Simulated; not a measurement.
## The hydrogen interstitial H_i (bond centre, by Se) in ZnSe (F-43m) at charge +1

How does the lattice of ZnSe (F-43m) respond to H_i (bond centre, by Se) at charge +1, and which states lie at the filling edge? The model is a cell of 54 host atoms with 1 H put in.

Method: plane-wave PAW DFT, r2SCAN; relaxation and single points of a defect supercell at fixed charge in a uniform background.

**1. The structure**

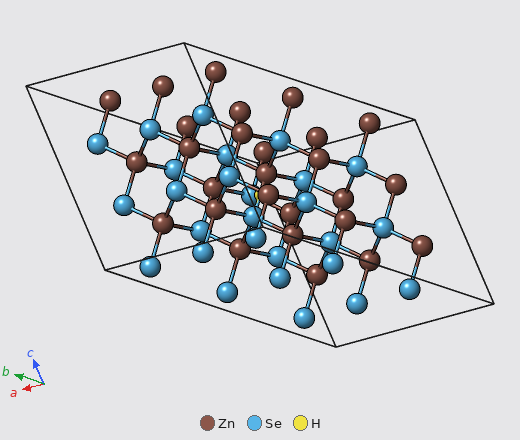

The cell as given, from a free direction (zinc brown, selenium blue, hydrogen yellow).

The cell holds 55 atoms: 27 Zn, 27 Se and 1 H. Its edges and angles: a = 12.017 Å, b = 12.017 Å, c = 12.017 Å, α = 60.0°, β = 60.0°, γ = 60.0°. It derives from ZnSe (space group F-43m). Nearest the centre at fractional (0.375, 0.375, 0.542): H55 at 0.00 Å, Zn29 at 1.23 Å, Se28 at 1.23 Å, Se30 at 3.09 Å, Se24 at 3.09 Å, Se12 at 3.09 Å, Zn45 at 3.09 Å, Zn33 at 3.09 Å. The cell carries charge +1.

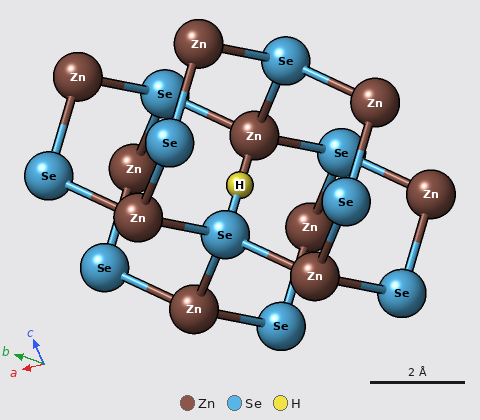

The atoms within 5 Å of the centre.

As a file:

```xyz
55
Lattice="0.0000 8.4973 8.4973 8.4973 0.0000 8.4973 8.4973 8.4973 0.0000" Properties=species:S:1:pos:R:3 pbc="T T T"
Zn    0.0000    0.0000    0.0000
Se    1.4162    1.4162    1.4162
Zn    2.8324    2.8324    0.0000
Se    4.2487    4.2487    1.4162
Zn    5.6649    5.6649    0.0000
Se    7.0811    7.0811    1.4162
Zn    2.8324    0.0000    2.8324
Se    4.2487    1.4162    4.2487
Zn    5.6649    2.8324    2.8324
Se    7.0811    4.2487    4.2487
Zn    8.4973    5.6649    2.8324
Se    9.9135    7.0811    4.2487
Zn    5.6649    0.0000    5.6649
Se    7.0811    1.4162    7.0811
Zn    8.4973    2.8324    5.6649
Se    9.9135    4.2487    7.0811
Zn   11.3298    5.6649    5.6649
Se   12.7460    7.0811    7.0811
Zn    0.0000    2.8324    2.8324
Se    1.4162    4.2487    4.2487
Zn    2.8324    5.6649    2.8324
Se    4.2487    7.0811    4.2487
Zn    5.6649    8.4973    2.8324
Se    7.0811    9.9135    4.2487
Zn    2.8324    2.8324    5.6649
Se    4.2487    4.2487    7.0811
Zn    5.6649    5.6649    5.6649
Se    7.0811    7.0811    7.0811
Zn    8.4973    8.4973    5.6649
Se    9.9135    9.9135    7.0811
Zn    5.6649    2.8324    8.4973
Se    7.0811    4.2487    9.9135
Zn    8.4973    5.6649    8.4973
Se    9.9135    7.0811    9.9135
Zn   11.3298    8.4973    8.4973
Se   12.7460    9.9135    9.9135
Zn    0.0000    5.6649    5.6649
Se    1.4162    7.0811    7.0811
Zn    2.8324    8.4973    5.6649
Se    4.2487    9.9135    7.0811
Zn    5.6649   11.3298    5.6649
Se    7.0811   12.7460    7.0811
Zn    2.8324    5.6649    8.4973
Se    4.2487    7.0811    9.9135
Zn    5.6649    8.4973    8.4973
Se    7.0811    9.9135    9.9135
Zn    8.4973   11.3298    8.4973
Se    9.9135   12.7460    9.9135
Zn    5.6649    5.6649   11.3298
Se    7.0811    7.0811   12.7460
Zn    8.4973    8.4973   11.3298
Se    9.9135    9.9135   12.7460
Zn   11.3298   11.3298   11.3298
Se   12.7460   12.7460   12.7460
H     7.7892    7.7892    6.3730
```

Known beforehand: the electronic dielectric constant, 7.48, and the static one, 10.54, computed on the host (DFPT, PBEsol, on the r2SCAN cell), and a cell off the functional's own equilibrium shifts the ionic part.

The cell's shortest repeat is 12.0 Å.

**2. Relaxation, r2SCAN**

Each atom starts 0.05 Å or so off its site in a random direction: a symmetric start keeps its symmetry, and would miss off-centre moves and Jahn–Teller distortions. Forces are taken at one point at (¼, ¼, ¼). The cell holds 1 electron fewer than the neutral one, with a uniform background that keeps it neutral on the whole.

qp1.relax/input.yaml reads:

```yaml
crystal:
  lattice:
    - [0.0, 2.8324425, 2.8324425]
    - [2.8324425, 0.0, 2.8324425]
    - [2.8324425, 2.8324425, 0.0]
  atoms:
    - { symbol: Zn, position: [0.0, 0.0, 0.0] }
    - { symbol: Se, position: [0.25, 0.25, 0.25] }
  supercell: [3, 3, 3]
  defects: [{ interstitial: { symbol: H, position: [0.375, 0.375, 0.541667] } }]
total_charge: 1
basis:
  ecutwfc: 500
  xc_grid: 2
hamiltonian:
  xc: r2scan
  pseudopotentials: { kind: paw, paw: { folder: soft_1 } }
kpoints:
  mp_grid: { grid: [1, 1, 1], shift: [0.25, 0.25, 0.25] }
scf:
  occupations: { method: fixed }
  max_iter: 80
output:
  forces: true
  charged_corrections: { epsilon: 7.48, static_epsilon: 10.54 }
relax:
  f_tol: 0.02
  max_steps: 80
  random_displacement: { amplitude: 0.05, seed: 4427 }
checkpoint:
  write: "../qp1.relax.run"
  compress: false
  write_wavefunctions: true
  write_every: 100000
```

Run with:

```bash
$ dft run input.yaml --threads 4 --pin off --max-ram 15073MiB --backend cpu --events-out ev --progress --plain --runs-dir out
```

Numbers of over 12 decimals in the logs are rounded to 6 here.

The log of the run:

```text
[... repeated set-up lines and file paths are left out, and long positions are rounded to six places ...]
Engine: dft, aarch64-unknown-linux-gnu
Pseudopotentials: kind: paw
Pseudopotential: Zn, paw, valence charge 12, recommended cutoff 500 eV (meta_gga), soft_1/Zn.paw
Pseudopotential: Se, paw, valence charge 16, recommended cutoff 500 eV (meta_gga), soft_1/Se.paw
Pseudopotential: H, paw, valence charge 1, recommended cutoff 500 eV (meta_gga), soft_1/H.paw
Functional definition: r2SCAN
  parameter k0 = 0.174
  parameter k1 = 0.065
  parameter a1 = 4.9479
  exchange = r2scan_x(k0 = k0, k1 = k1, a1 = a1)
  correlation = r2scan_c
Crystal: 55 atoms, lattice volume = 1227.092 Å³
Basis set: ecut = 500 eV, 30923 PW (Γ), exchange–correlation on 180×180×180 points (8 copies of the dense FFT grid, shifted against one another)
Bands: 454, of which v1, the nominal top of the filled ones, is band 378 counted from 1 (377 counted from 0)
Symmetry: 1 space group operations
k-points: 1
Non-local potential: Zn, projectors of the file, l = 0: 2, l = 1: 2, l = 2: 3, l = 3: 1
Non-local potential: Se, projectors of the file, l = 0: 2, l = 1: 2, l = 2: 3, l = 3: 1
Non-local potential: H, projectors of the file, l = 0: 2, l = 1: 1
PAW form: soft (Blöchl's): semilocal exchange-correlation on the pseudo side does not see the compensation charge
PAW frozen core: Zn, regenerated for the run's functional (the file was generated under x = pbe(κ = 0.804, μ = 0.219515), c = pbe(β = 0.066725))
PAW frozen core: Se, regenerated for the run's functional (the file was generated under x = pbe(κ = 0.804, μ = 0.219515), c = pbe(β = 0.066725))
PAW one-centre angular grid: Zn, 590 points (default); XC on 160 Gauss nodes
PAW one-centre angular grid: Se, 590 points (default); XC on 160 Gauss nodes
PAW one-centre angular grid: H, 302 points (default); XC on 160 Gauss nodes
Initial density: superposition of atomic densities (chi_scale 0.1, normalization cell, long waves kept (reshape's long-wave potential 0.02 eV rms))
Initial wavefunctions: pseudopotential atomic-orbital guess
Functional: x = r2scan, c = r2scan; τ floored in thin density (d = 2e-4 eV/Å³)
SCF iter   1: F=—  HF=-237772.918253 eV  |F-HF|=—  |Δ(HF+E_count)|=         —  Δρ=7.69e-2  dr2=4.03e1  dr2_τ=2.60e-1  ethr=3.10e-3  ⟨swp⟩=5.0  Hψ=1544  notcnv=0  defer=71
preconditioner: auto → Resta (q_TF=auto, 2.517 Å⁻¹)  ε∞=4.3  [insulator: Δε(μ)=2.241 eV  Ē_g=12.925 eV  n_scr=330 (ndim 8)  ℏωp=23.4 eV  f_vac=0.056  ε∞_Penn≈4.3]
SCF iter   2: F=—  HF=-237763.696884 eV  |F-HF|=—  |Δ(HF+E_count)|=    9.22e0  Δρ=1.97e-2  dr2=3.59e0  dr2_τ=8.25e-2  ethr=3.10e-3  ⟨swp⟩=3.0  Hψ=726  notcnv=0  defer=74
SCF iter   3: F=—  HF=-237762.776963 eV  |F-HF|=—  |Δ(HF+E_count)|=   9.20e-1  Δρ=1.42e-2  dr2=1.85e0  dr2_τ=1.33e-2  ethr=4.75e-4  ⟨swp⟩=2.0  Hψ=726  notcnv=0  defer=72
SCF iter   4: F=—  HF=-237762.779431 eV  |F-HF|=—  |Δ(HF+E_count)|=   2.47e-3  Δρ=5.23e-3  dr2=2.22e-1  dr2_τ=1.81e-3  ethr=2.44e-4  ⟨swp⟩=3.0  Hψ=632  notcnv=0  defer=74
SCF iter   5: F=—  HF=-237762.846384 eV  |F-HF|=—  |Δ(HF+E_count)|=   6.70e-2  Δρ=1.64e-3  dr2=2.11e-2  dr2_τ=2.14e-4  ethr=2.93e-5  ⟨swp⟩=3.0  Hψ=751  notcnv=0  defer=74
SCF iter   6: F=—  HF=-237762.844651 eV  |F-HF|=—  |Δ(HF+E_count)|=   1.73e-3  Δρ=8.54e-4  dr2=5.13e-3  dr2_τ=4.35e-5  ethr=2.80e-6  ⟨swp⟩=3.0  Hψ=777  notcnv=0  defer=74
SCF iter   7: F=—  HF=-237762.844558 eV  |F-HF|=—  |Δ(HF+E_count)|=   9.35e-5  Δρ=2.31e-4  dr2=5.68e-4  dr2_τ=8.39e-6  ethr=6.78e-7  ⟨swp⟩=2.0  Hψ=629  notcnv=0  defer=74
SCF iter   8: F=—  HF=-237762.844766 eV  |F-HF|=—  |Δ(HF+E_count)|=   2.09e-4  Δρ=7.63e-5  dr2=5.53e-5  dr2_τ=1.06e-6  ethr=7.51e-8  ⟨swp⟩=2.0  Hψ=762  notcnv=0  defer=74
SCF iter   9: F=-237762.844768 eV  HF=-237762.844764 eV  |F-HF|=4.42e-6  |Δ(HF+E_count)|=   2.78e-6  Δρ=3.06e-5  dr2=6.67e-6  dr2_τ=1.43e-7  ethr=1.32e-9  ⟨swp⟩=5.0  Hψ=1835  notcnv=0
SCF 1 converged in 9 iterations: F = -237762.844768 eV  dr2 = 6.67e-6
  greatest PAW one-centre occupation: 1.000 electrons in one spin orbital (limit 2), on the Se atom at site 27 (counted from 0), in its partial waves of l = 2
relax step   1: F+E_penalty+E_count = -237762.84476795 eV  Δ(F+E_penalty+E_count) = +0.000e0 eV  max|allowed force component| = 7.629e0 eV/Å  Δτ_max = 0.0000 Å  (9 SCF iters, dr2 threshold 1.00e-5 eV, accepted)
[... the SCF cycles and remarks between the steps are left out from here to the last step ...]
relax step   2: F+E_penalty+E_count = -237765.97420749 eV  Δ(F+E_penalty+E_count) = -3.129e0 eV  max|allowed force component| = 3.862e0 eV/Å  Δτ_max = 0.1685 Å  (7 SCF iters, dr2 threshold 1.00e-4 eV, accepted)
relax step   3: F+E_penalty+E_count = -237767.17545277 eV  Δ(F+E_penalty+E_count) = -1.201e0 eV  max|allowed force component| = 1.465e0 eV/Å  Δτ_max = 0.1711 Å  (6 SCF iters, dr2 threshold 1.00e-4 eV, accepted)
relax step   4: F+E_penalty+E_count = -237767.54475148 eV  Δ(F+E_penalty+E_count) = -3.693e-1 eV  max|allowed force component| = 6.620e-1 eV/Å  Δτ_max = 0.2000 Å  (6 SCF iters, dr2 threshold 1.00e-4 eV, accepted)
relax step   5: F+E_penalty+E_count = -237767.63829084 eV  Δ(F+E_penalty+E_count) = -9.354e-2 eV  max|allowed force component| = 3.871e-1 eV/Å  Δτ_max = 0.2000 Å  (6 SCF iters, dr2 threshold 6.31e-5 eV, accepted)
relax step   6: F+E_penalty+E_count = -237767.67085111 eV  Δ(F+E_penalty+E_count) = -3.256e-2 eV  max|allowed force component| = 1.985e-1 eV/Å  Δτ_max = 0.1814 Å  (6 SCF iters, dr2 threshold 3.06e-5 eV, accepted)
relax step   7: F+E_penalty+E_count = -237767.67891598 eV  Δ(F+E_penalty+E_count) = -8.065e-3 eV  max|allowed force component| = 9.779e-2 eV/Å  Δτ_max = 0.0588 Å  (6 SCF iters, dr2 threshold 1.04e-5 eV, accepted)
relax step   8: F+E_penalty+E_count = -237767.68190159 eV  Δ(F+E_penalty+E_count) = -2.986e-3 eV  max|allowed force component| = 6.234e-3 eV/Å  Δτ_max = 0.0113 Å  (6 SCF iters, dr2 threshold 2.32e-6 eV, accepted)
iter 1 solved again at ethr=6.41e-11 eV; its pass at ethr=3.10e-3 eV (dr2=4.84e-7 eV) is discarded
SCF iter   1: F=—  HF=-237767.681902 eV  |F-HF|=—  |Δ(HF+E_count)|=         —  Δρ=4.66e-6  dr2=4.84e-7  dr2_τ=4.69e-9  ethr=6.41e-11  ⟨swp⟩=1.0  Hψ=1184  notcnv=0  defer=71
SCF iter   2: F=—  HF=-237767.681902 eV  |F-HF|=—  |Δ(HF+E_count)|=   4.88e-8  Δρ=3.29e-6  dr2=2.42e-7  dr2_τ=1.90e-9  ethr=6.40e-11  ⟨swp⟩=2.0  Hψ=714  notcnv=0  defer=71
SCF iter   3: F=-237767.681902 eV  HF=-237767.681902 eV  |F-HF|=4.77e-8  |Δ(HF+E_count)|=   8.46e-8  Δρ=2.09e-6  dr2=5.17e-8  dr2_τ=6.90e-10  ethr=1.32e-11  ⟨swp⟩=3.0  Hψ=1464  notcnv=0
SCF 9 converged in 3 iterations: F = -237767.681902 eV  dr2 = 5.17e-8
relax step   9: F+E_penalty+E_count = -237767.68190170 eV  Δ(F+E_penalty+E_count) = -1.083e-7 eV  max|allowed force component| = 6.237e-3 eV/Å  Δτ_max = 0.0000 Å  (3 SCF iters, accepted)
NSCF: frozen V_eff on 1 k-points
the band table was solved once a step of the walk had ended and its energy, with any forces and stress, was formed, with the checks that follow a solve (1627 applications of the Hamiltonian). They found nothing against the state; [...]
iter 1 solved again at ethr=6.84e-12 eV; its pass at ethr=3.10e-3 eV (dr2=5.17e-8 eV) is discarded
SCF iter   1: F=—  HF=-237767.681902 eV  |F-HF|=—  |Δ(HF+E_count)|=         —  Δρ=2.09e-6  dr2=5.17e-8  dr2_τ=6.93e-10  ethr=6.84e-12  ⟨swp⟩=1.0  Hψ=1263  notcnv=0
SCF iter   2: F=-237767.681902 eV  HF=-237767.681902 eV  |F-HF|=3.64e-9  |Δ(HF+E_count)|=   1.12e-8  Δρ=1.03e-6  dr2=1.91e-8  dr2_τ=2.52e-10  ethr=6.83e-12  ⟨swp⟩=4.0  Hψ=1350  notcnv=0
SCF 10 converged in 2 iterations: F = -237767.681902 eV  dr2 = 1.91e-8
NSCF: frozen V_eff on 1 k-points
the band table was solved once a step of the walk had ended and its energy, with any forces and stress, was formed, with the checks that follow a solve (1195 applications of the Hamiltonian). They found nothing against the state; [...]
SCF converged after 2 iterations
Free energy (F): -237767.681902 eV
Harris-Foulkes:  -237767.681902 eV  (|F-HF|=3.64e-9)
Internal energy: -237767.681902 eV  (E = F + TS)
E sigma→0 (E₀):  -237767.681902 eV
Fermi energy:    6.222517 eV
--- Per-component energies (eV) ---
  E_band       = -10944.019845
  E_kinetic    = 6958.540642
  E_local      = -131159.092934  (includes V_loc(G=0)·N_el)
  E_nonlocal   = 12758.307942
  E_hartree    = 60749.498874
  E_xc         = -4069.948227
  E_vxc        = -4008.714742  (∫ρ·V_xc dr)
  E_paw        = -109573.139989  (= ΣΔE_a)
  E_vpaw       = -17191.649159  (= ΣTr[D̂ρ^β])
  E_aug_tail   = 0.001847  (compensation charges beyond the density's cutoff)
  E_vtau       = 199.589835  (kinetic-family band-sum trace: ∫τ·v_τ [+ j·A + Jᵃ·Aᵃ] dr)
  E_ewald      = -73379.270881
  E_core_change = -52.579175  (= ΣΔE_core)
  E_smearing   = -0.000000  (= −TS)
  E_closure    = 0.000000  (closes the sum)
  E_deformation_potential = 12.279659  (in the stress; not in F)
  Σ components = -237767.681902   (vs F -237767.681902, Δ=0.00e0)
--- Forces (eV/Å), atoms counted from 1 ---
  atom   1  Zn     0.00032011     0.00058449    -0.00095748
  atom   2  Se    -0.00075205    -0.00017313     0.00210458
  [... 9 atoms left out ...]
  atom  12  Se    -0.00048520    -0.00305534     0.00021653
  [... 11 atoms left out ...]
  atom  24  Se    -0.00382035     0.00002607    -0.00022147
  [... 2 atoms left out ...]
  atom  27  Zn     0.00092738     0.00156236     0.00515190
  atom  28  Se    -0.00609967    -0.00490037     0.00267090
  atom  29  Zn     0.00394548     0.00187934    -0.00324273
  atom  30  Se     0.00043797     0.00082891     0.00311525
  [... 2 atoms left out ...]
  atom  33  Zn     0.00094139    -0.00046190    -0.00009521
  [... 11 atoms left out ...]
  atom  45  Zn    -0.00078169     0.00062748    -0.00046561
  [... 1 atom left out ...]
  atom  47  Zn    -0.00326123    -0.00144118     0.00003478
  [... 7 atoms left out ...]
  atom  55  H      0.00497365     0.00431658    -0.00622894
  max |Σ_I F_I| component: 2.20e-4 eV/Å
--- Charged-cell corrections in eV (Makov–Payne, q = +1.000 e, ε = 10.540) ---
  F (periodic)     = -237767.681902  (uncorrected; the corrections below are reported, never added to it)
  E_corr1          = +0.184287  (monopole, q²α_M/2εL)
  F Makov-Payne    = -237767.497615  (F + E_corr1; no measured alignment; for a localised charge, not one spread in a band: unchecked)
  no potential alignment in this run, which stands beside a crystal: run the host's input off dft write-host-input, and read the two finished runs by dft place-levels (neither reads a slab, a wire or a sheet, whose cell leaves a vacuum)
--- Band table (eV) ---
  k-point 0: bands = ["-42.3158", "-42.2483", "-42.2366", "-42.1044", [... 446 left out ...] "14.3404", "14.3938", "14.4682", "14.4963"]
--- Relaxed structure (9 steps of the walk, 9 accepted, 0 SCFs on fresh bases) ---
  F+E_penalty+E_count = -237767.68190170 eV   max|allowed force component| = 6.237e-3 eV/Å
  atoms:
    - { symbol: Zn, position: [-0.000538, -0.000828, 0.001968] }
    - { symbol: Se, position: [0.083022, 0.082704, 0.083835] }
    [... 9 atoms left out ...]
    - { symbol: Se, position: [0.078089, 0.417533, 0.751384] }
    [... 11 atoms left out ...]
    - { symbol: Se, position: [0.417835, 0.077768, 0.751401] }
    [... 2 atoms left out ...]
    - { symbol: Zn, position: [0.327444, 0.327134, 0.329268] }
    - { symbol: Se, position: [0.430024, 0.429717, 0.376722] }
    - { symbol: Zn, position: [0.309208, 0.308875, 0.738872] }
    - { symbol: Se, position: [0.418310, 0.418021, 0.752048] }
    [... 2 atoms left out ...]
    - { symbol: Zn, position: [0.329448, 0.684237, 0.324422] }
    [... 11 atoms left out ...]
    - { symbol: Zn, position: [0.684554, 0.329171, 0.324339] }
    [... 1 atom left out ...]
    - { symbol: Zn, position: [0.670715, 0.329801, 0.666523] }
    [... 7 atoms left out ...]
    - { symbol: H, position: [0.387520, 0.386915, 0.525269] }
```

Elapsed: 6.3 min, on 4 threads of Arm Neoverse V2, shared host; peak memory 4.4 GiB; 24 min of CPU time.

Step by step:

| step | energy less that of the first step (eV) | largest force component (eV/Å) |
| --- | --- | --- |
| 1 | 0.0000 | 7.6287 |
| 2 | -3.1294 | 3.8620 |
| 3 | -4.3307 | 1.4651 |
| 4 | -4.7000 | 0.6620 |
| 5 | -4.7935 | 0.3871 |
| 6 | -4.8261 | 0.1985 |
| 7 | -4.8341 | 0.0978 |
| 8 | -4.8371 | 0.0062 |
| 9 | -4.8371 | 0.0062 |

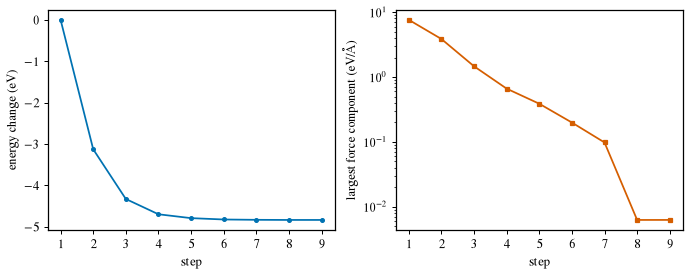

Energy and largest force along the relaxation.

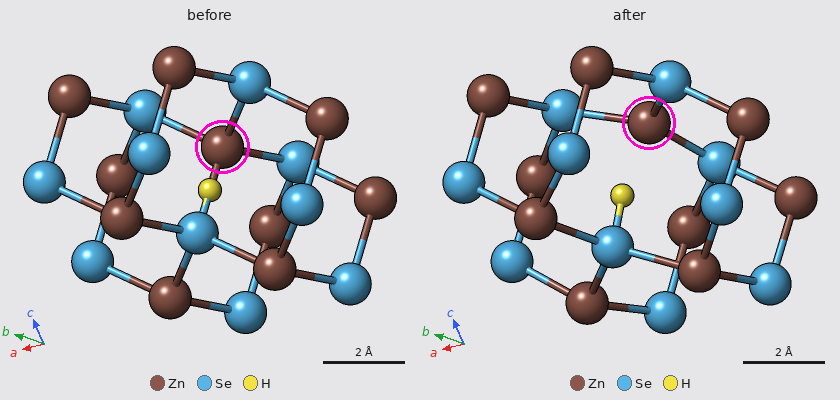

Before and after: the atoms that start within 5 Å of the centre. Zn29, which moves most, is ringed if it is among them.

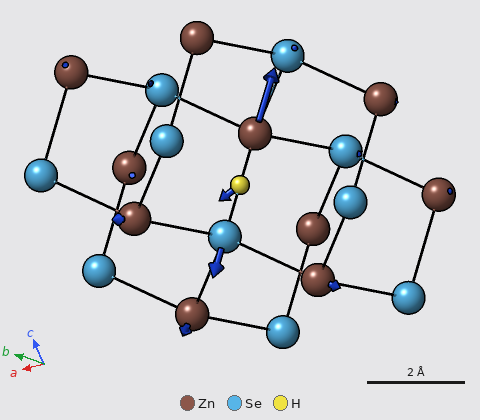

Displacements in the relaxation from the typed sites near the centre, exaggerated; the longest in the cell stands for 0.71 Å.

The atoms that moved most (Å, from the sites as typed, ahead of the random displacement):

| atom | dx | dy | dz | length |
| --- | --- | --- | --- | --- |
| Zn29 | 0.407 | 0.408 | -0.413 | 0.709 |
| Se28 | -0.227 | -0.227 | 0.224 | 0.391 |
| H55 | -0.036 | -0.034 | 0.208 | 0.214 |
| Zn45 | -0.110 | 0.075 | 0.117 | 0.177 |
| Zn33 | 0.075 | -0.110 | 0.116 | 0.177 |
| Zn27 | -0.086 | -0.085 | -0.103 | 0.159 |
| Se24 | -0.034 | 0.021 | -0.037 | 0.054 |
| Se12 | 0.021 | -0.034 | -0.037 | 0.054 |

The largest force component ends at 0.0062 eV/Å, within the tolerance of 0.02 eV/Å. The energy fell by 4.84 eV, counted from the randomly displaced start.

Neighbours of H55 at the end:

| atom | distance (Å) |
| --- | --- |
| Se28 | 1.465 |
| Zn29 | 2.101 |
| Zn45 | 3.104 |
| Zn33 | 3.106 |
| Se30 | 3.141 |
| Zn27 | 3.240 |
| Se24 | 3.295 |
| Se12 | 3.297 |

(Part 1 of 2 ends here.)

[Logs are printed without paths, hosts, clocks, repeated set-up lines and the standing remarks that a program may print on its own settings, such as how far it seeks lower states.]

[Hosts, paths, dates, database ids (printed as entryN), source tags and the programs' standing remarks are cut or masked in the printed files.]

[A defect's name tells the site on which it was built; relaxed atoms can leave that site.]

[For some hosts the program warned that the k-mesh of the response run may be too coarse for force constants and the static dielectric constant; such warnings are not shown here.]
